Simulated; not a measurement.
# Heat capacity of AlRu from its phonons

AlRu (space group Pm3̄m, No. 221), a = 2.976 Å. The phonons behind the curve were computed with PBEsol from force constants that density-functional perturbation theory gave on 4 × 4 × 4 wavevectors (a plane-wave cutoff of 420 eV and 16 × 16 × 16 k-points), at the computed lattice constants.

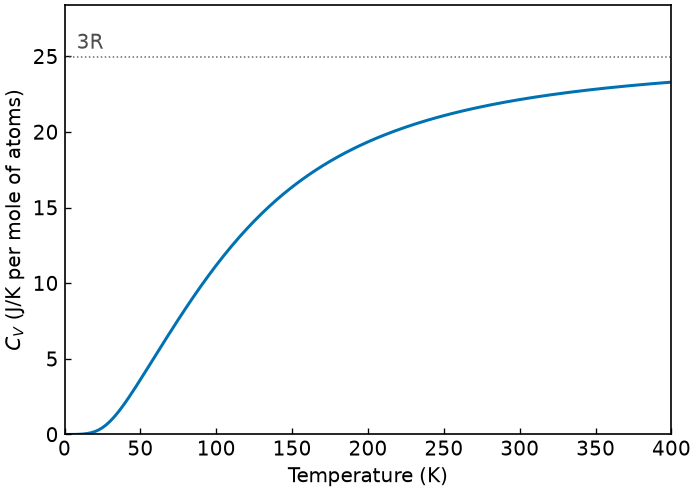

At 300 K the heat capacity is 22.1 J/K per mole of atoms, 89 % of the classical 3R = 24.9. It passes half of the classical value at 110 K. The highest phonon frequency is 361 cm⁻¹, which corresponds to 520 K: far below that temperature the stiffest modes are hardly excited. All of this is harmonic, at constant volume.

Measured cost: 4.4 min on 4 threads of Arm Neoverse V1, shared host (DFPT phonons, PBEsol, AlRu, 2 atoms, k-mesh 16×16×16, cutoff 420 eV, q-mesh 4×4×4).
